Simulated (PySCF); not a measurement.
# 1,1,1-trifluoro-2,2,2-trichloroethane (C2Cl3F3): geometry, electronic excitations

Aim: predict the electronic excitations of 1,1,1-trifluoro-2,2,2-trichloroethane (C2Cl3F3) (`FC(F)(F)C(Cl)(Cl)Cl`).

Programs: PySCF 2.14.0, with density-fitted response routines of our own. Each step states its level of theory. These are calculated values for one molecule in the gas phase, unless marked as measured. Atoms are numbered from 0 throughout.

**What was measured.**

From NIST CCCBDB Release 22 (SRD 101), experimental dipoles, for the gas: dipole moment 0.74 D.

How close the calculation comes is told below.

### Step 1. Starting geometry

8 atoms, charge 0, multiplicity 1; geometry from: GFN2-xTB.

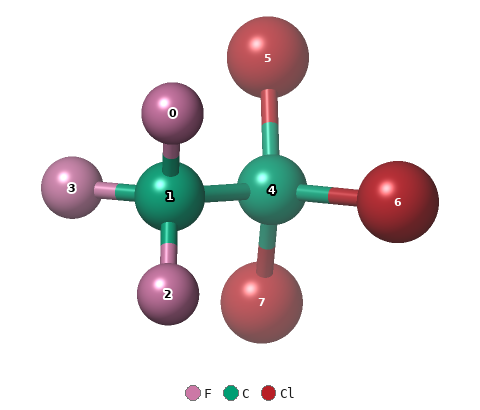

The starting geometry (fluorine pink, carbon teal, chlorine red), atoms numbered; sticks join atoms by distance.

### Step 2. Geometry optimisation at PBE0-D3(BJ)/def2-SVP

The job: settings as JSON, then the geometry in Å.

```
{"job": {"xc": "PBE0", "basis": "def2-SVP", "d3": "d3bj", "grid": 1, "kind": "geom"}, "charge": 0, "multiplicity": 1}
F     -0.829863     1.265806    -0.949988
C     -0.757949     0.203942    -0.151130
F     -1.408154     0.502378     0.970952
F     -1.417667    -0.788071    -0.744073
C      0.705944    -0.186883     0.134414
Cl     1.495783    -0.566230    -1.404281
Cl     1.509387     1.180814     0.921153
Cl     0.711576    -1.602344     1.198389
```

Log:

```text
step   0  E = -1754.79990816  max force = 0.024952
step   1  E = -1754.79889260  max force = 0.017782
step   2  E = -1754.79990012  max force = 0.008278
step   3  E = -1754.80041875  max force = 0.002132
step   4  E = -1754.80060021  max force = 0.002245
step   5  E = -1754.80063810  max force = 0.001824
step   6  E = -1754.80064951  max force = 0.000666
step   7  E = -1754.80064990  max force = 0.000172
optimisation converged
```

Run time: 52 s. Hardware: 1 thread, shared host.

Relaxation path: (the energy doesn't fall at every step)

| step | energy from step 0 (eV) | largest force component (eV/Å) |
| --- | --- | --- |
| 0 | 0.0000 | 1.2831 |
| 1 | 0.0276 | 0.9144 |
| 2 | 0.0002 | 0.4257 |
| 3 | -0.0139 | 0.1096 |
| 4 | -0.0188 | 0.1154 |
| 5 | -0.0199 | 0.0938 |
| 6 | -0.0202 | 0.0342 |
| 7 | -0.0202 | 0.0088 |

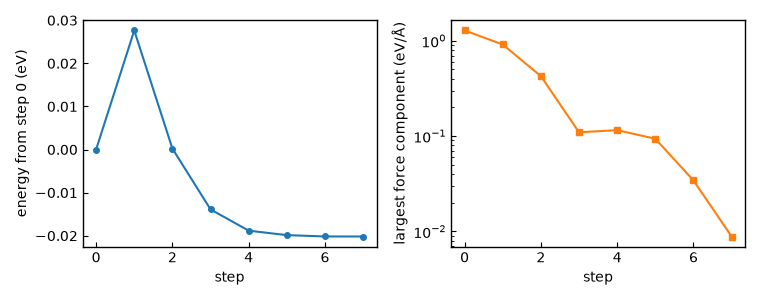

Energy and largest force along the relaxation.

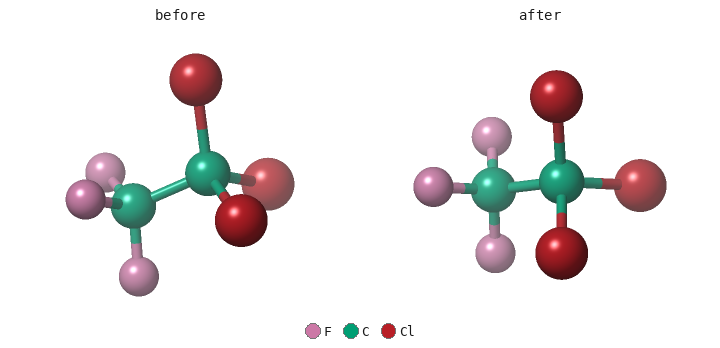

The geometry before (left) and after (right).

Close pairs (by a distance rule), those that changed most:

| bond | before (Å) | after (Å) | change (Å) |
| --- | --- | --- | --- |
| C1–C4 | 1.542 | 1.557 | +0.015 |
| F0–C1 | 1.331 | 1.322 | -0.008 |
| C1–F3 | 1.331 | 1.323 | -0.008 |
| C1–F2 | 1.331 | 1.323 | -0.008 |
| C4–Cl6 | 1.771 | 1.765 | -0.006 |
| C4–Cl7 | 1.771 | 1.765 | -0.006 |
| C4–Cl5 | 1.771 | 1.766 | -0.005 |

The final coordinates are the input of the step that follows.

| at the end point | value |
| --- | --- |
| point group (found at 0.08 Å tolerance) | C3v |
| rotational constants (GHz, main isotopes) | 1.323, 1.115, 1.114 |
| dipole moment (D) | 0.55 |

### Step 3. TDDFT and polarisability: PBE0/aug-cc-pVDZ

The job: settings as JSON, then the geometry in Å.

```
{"job": {"kind": "uv", "xc": "PBE0", "basis": "aug-cc-pVDZ"}, "charge": 0, "multiplicity": 1}
F     -1.449503     0.879043     0.514498
C     -0.577912     0.432820    -0.374236
F     -1.215340    -0.323431    -1.253294
F     -0.045736     1.465871    -1.005714
C      0.536036    -0.391384     0.334762
Cl     1.352825     0.656857     1.497587
Cl    -0.217988    -1.757309     1.159116
Cl     1.674435    -0.959331    -0.888361
```

Level: TDDFT PBE0/aug-cc-pVDZ, vertical, gas phase, core orbitals frozen in the response.

Log:

```text
coarse grid: 10304 points
cycle   1  E = -1755.3591612761  dE =  1.495e+00  |g| = 9.960e-01  |ddm| = 5.231e+00
cycle   2  E = -1754.9065558188  dE =  4.526e-01  |g| = 1.865e+00  |ddm| = 3.895e+00
cycle   3  E = -1755.5542690837  dE = -6.477e-01  |g| = 1.280e-01  |ddm| = 2.541e+00
cycle   4  E = -1755.5563385820  dE = -2.069e-03  |g| = 8.081e-02  |ddm| = 2.862e-01
cycle   5  E = -1755.5578390800  dE = -1.500e-03  |g| = 1.024e-02  |ddm| = 1.274e-01
cycle   6  E = -1755.5578592402  dE = -2.016e-05  |g| = 1.420e-03  |ddm| = 1.848e-02
cycle   7  E = -1755.5578596574  dE = -4.173e-07  |g| = 3.786e-04  |ddm| = 3.426e-03
final grid: 92472 points
cycle   8  E = -1755.5851935838  dE = -2.716e-05  |g| = 5.743e-03  |ddm| = 8.091e-02
cycle   9  E = -1755.5851830842  dE =  1.050e-05  |g| = 9.331e-03  |ddm| = 2.135e-02
cycle  10  E = -1755.5852000159  dE = -1.693e-05  |g| = 8.249e-04  |ddm| = 1.272e-02
cycle  11  E = -1755.5852001570  dE = -1.411e-07  |g| = 3.187e-04  |ddm| = 1.637e-03
cycle  12  E = -1755.5852001789  dE = -2.186e-08  |g| = 4.156e-05  |ddm| = 5.306e-04
cycle  13  E = -1755.5852001792  dE = -3.242e-10  |g| = 1.159e-05  |ddm| = 9.553e-05
converged SCF energy = -1755.5852001792

Static polarisability (au): isotropic 67.986, principal 61.180 71.381 71.396

Singlet excitations
state   eV       nm        f      main configurations
  1   6.3929    193.9   0.00000   H->L 0.97
  2   6.9052    179.6   0.01828   H-1->L 0.91
  3   6.9086    179.5   0.01833   H-2->L 0.91
  4   7.0762    175.2   0.00151   H-3->L 0.91
  5   7.2788    170.3   0.01025   H->L+1 0.83
  6   7.2883    170.1   0.01033   H->L+2 0.83
  7   7.7060    160.9   0.00133   H-2->L+1 0.27, H-5->L 0.27, H-1->L+2 0.22
  8   7.7067    160.9   0.00121   H-1->L+1 0.28, H-4->L 0.27, H-2->L+2 0.20
  9   7.7628    159.7   0.00413   H-2->L+2 0.48, H-1->L+1 0.42, H-3->L 0.08
 10   7.7934    159.1   0.00000   H-1->L+2 0.50, H-2->L+1 0.47

Triplet excitations (Tamm-Dancoff, eV): 5.7897 6.1207 6.1235 6.4305
```

Run time: 28 s. Hardware: 1 thread, shared host.

Frontier orbitals and where they lie:

| orbital | eV | atoms |
| --- | --- | --- |
| HOMO−3 | -9.92 | Cl5 24 %, Cl6 24 %, Cl7 24 % |
| HOMO−2 | -9.70 | Cl6 43 %, Cl7 34 %, Cl5 15 % |
| HOMO−1 | -9.70 | Cl5 46 %, Cl7 27 %, Cl6 19 % |
| HOMO | -9.24 | Cl5 33 %, Cl7 33 %, Cl6 33 % |
| LUMO | -1.25 | Cl5 26 %, Cl7 25 %, Cl6 25 % |
| LUMO+1 | -0.42 | Cl5 33 %, C4 32 %, Cl7 16 % |
| LUMO+2 | -0.41 | C4 32 %, Cl6 30 %, Cl7 24 % |

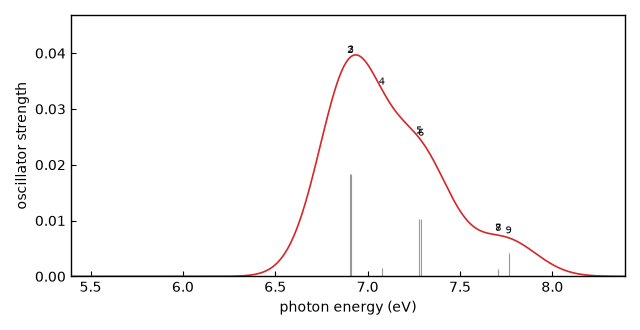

Absorption spectrum from the 10 singlet states computed; above the last one it falls off for lack of states. Lines are broadened to a width of 0.40 eV (Gaussian).

Ground-state properties from the same run:

| property | computed | measured |
| --- | --- | --- |
| dipole moment (D) | 0.52 | 0.74 |
| polarisability (Å³) | 10.07 | – |
| HOMO–LUMO gap (eV) | 7.99 | – |
| −ε(HOMO) (eV) | 9.24 | – |

Measured: gas; NIST CCCBDB Release 22 (SRD 101), experimental dipoles.

### Step 4. Ultraviolet spectrum: PBE0/6-31+G*

Settings changed since step 3:

```diff
@@ -1,2 +1,2 @@
-{"job": {"kind": "uv", "xc": "PBE0", "basis": "aug-cc-pVDZ"}, "charge": 0, "multiplicity": 1}
+{"job": {"kind": "uv", "xc": "PBE0", "basis": "6-31+G*"}, "charge": 0, "multiplicity": 1}
 F     -1.449503     0.879043     0.514498
```

Method: TDDFT PBE0/6-31+G*, vertical, gas phase, core orbitals frozen in the response.

Log:

```text
coarse grid: 10304 points
cycle   1  E = -1755.2944120080  dE =  1.492e+00  |g| = 9.889e-01  |ddm| = 3.641e+00
cycle   2  E = -1754.8682850172  dE =  4.261e-01  |g| = 1.823e+00  |ddm| = 3.046e+00
cycle   3  E = -1755.4937196926  dE = -6.254e-01  |g| = 1.059e-01  |ddm| = 2.054e+00
cycle   4  E = -1755.4948592412  dE = -1.140e-03  |g| = 7.486e-02  |ddm| = 2.941e-01
cycle   5  E = -1755.4961374766  dE = -1.278e-03  |g| = 9.403e-03  |ddm| = 1.154e-01
cycle   6  E = -1755.4961544656  dE = -1.699e-05  |g| = 1.691e-03  |ddm| = 1.895e-02
cycle   7  E = -1755.4961550379  dE = -5.723e-07  |g| = 3.889e-04  |ddm| = 3.418e-03
final grid: 92472 points
cycle   8  E = -1755.4663958462  dE = -1.808e-05  |g| = 6.627e-03  |ddm| = 8.098e-02
cycle   9  E = -1755.4663837207  dE =  1.213e-05  |g| = 1.046e-02  |ddm| = 1.585e-02
cycle  10  E = -1755.4664041514  dE = -2.043e-05  |g| = 8.056e-04  |ddm| = 1.131e-02
cycle  11  E = -1755.4664042936  dE = -1.422e-07  |g| = 2.651e-04  |ddm| = 2.022e-03
cycle  12  E = -1755.4664043094  dE = -1.576e-08  |g| = 4.053e-05  |ddm| = 3.712e-04
cycle  13  E = -1755.4664043097  dE = -3.251e-10  |g| = 1.281e-05  |ddm| = 1.191e-04
converged SCF energy = -1755.4664043097

Static polarisability (au): isotropic 61.264, principal 53.836 64.971 64.986

Singlet excitations
state   eV       nm        f      main configurations
  1   6.3526    195.2   0.00000   H->L 0.97
  2   6.8663    180.6   0.01770   H-1->L 0.91
  3   6.8698    180.5   0.01773   H-2->L 0.91
  4   7.0601    175.6   0.00039   H-3->L 0.91
  5   7.2481    171.1   0.00811   H->L+1 0.84
  6   7.2576    170.8   0.00817   H->L+2 0.83
  7   7.6695    161.7   0.00146   H-5->L 0.30, H-2->L+1 0.25, H-1->L+2 0.20
  8   7.6702    161.6   0.00132   H-4->L 0.30, H-1->L+1 0.26, H-2->L+2 0.19
  9   7.7220    160.6   0.00224   H-2->L+2 0.48, H-1->L+1 0.42, H-3->L 0.08
 10   7.7593    159.8   0.00000   H-1->L+2 0.50, H-2->L+1 0.47

Triplet excitations (Tamm-Dancoff, eV): 5.7347 6.0605 6.0634 6.3727
```

Wall time 19 s (1 thread, shared host).

This run: HOMO -9.31 eV, LUMO -1.36 eV; lowest singlet 6.35 eV.

### Step 5. Side by side: electronic excitations

Excitations and ground-state properties, with basis size and wall time:

| run | lowest singlet (eV) | brightest (eV) | f | gap (eV) | α (Å³) | μ (D) | functions | time |
| --- | --- | --- | --- | --- | --- | --- | --- | --- |
| PBE0/aug-cc-pVDZ | 6.39 | 6.91 | 0.018 | 7.99 | 10.07 | 0.52 | 196 | 28 s |
| PBE0/6-31+G* | 6.35 | 6.87 | 0.018 | 7.95 | 9.08 | 0.55 | 156 | 19 s |

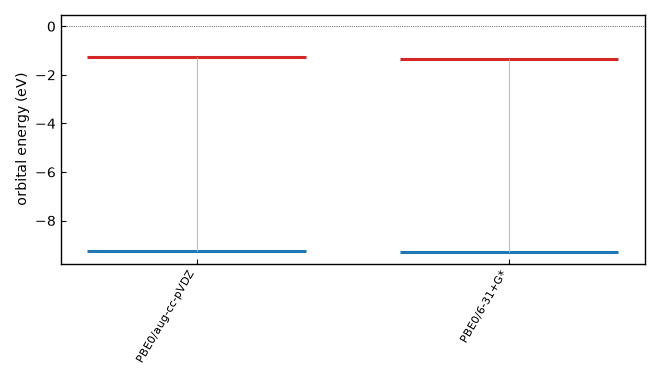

HOMO (blue) and LUMO (red) run by run.

Measured dipole: 0.74 D (gas; NIST CCCBDB Release 22 (SRD 101), experimental dipoles).

### Step 6. Results

| quantity | value |
| --- | --- |
| point group | C3v |
| rotational constants (main isotopes) | 1.32, 1.11, 1.11 GHz |
| lowest singlet (PBE0/aug-cc-pVDZ) | 6.39 eV (194 nm), f = 0.000 |
| brightest single state of those computed | state 3, 6.91 eV, f = 0.018 |
| lowest triplet | 5.79 eV |
| range of the lowest singlet | 6.35 to 6.39 eV |

In words: Relaxing lowered the energy by 0.020 eV in 7 steps; the close pair that moved most is C1–C4, from 1.542 to 1.557 Å. No frequency check was run at this level, so the end point may be a saddle. The first singlet state (HOMO→LUMO 0.97) lies at 6.39 eV and is dark; of the 10 states computed, the strongest absorption comes from states 2 to 3 together at 6.91 eV. The lowest triplet lies 0.60 eV below the lowest singlet (triplets in Tamm-Dancoff, singlets in full TDDFT). The dipole moment, 0.52 D, compares with 0.74 D measured (one conformer here). The lowest singlet runs from 6.35 eV (PBE0/6-31+G*) to 6.39 eV (PBE0/aug-cc-pVDZ), while the orbital gap spans 7.95 to 7.99 eV. The lowest state need not be the same one in every run.
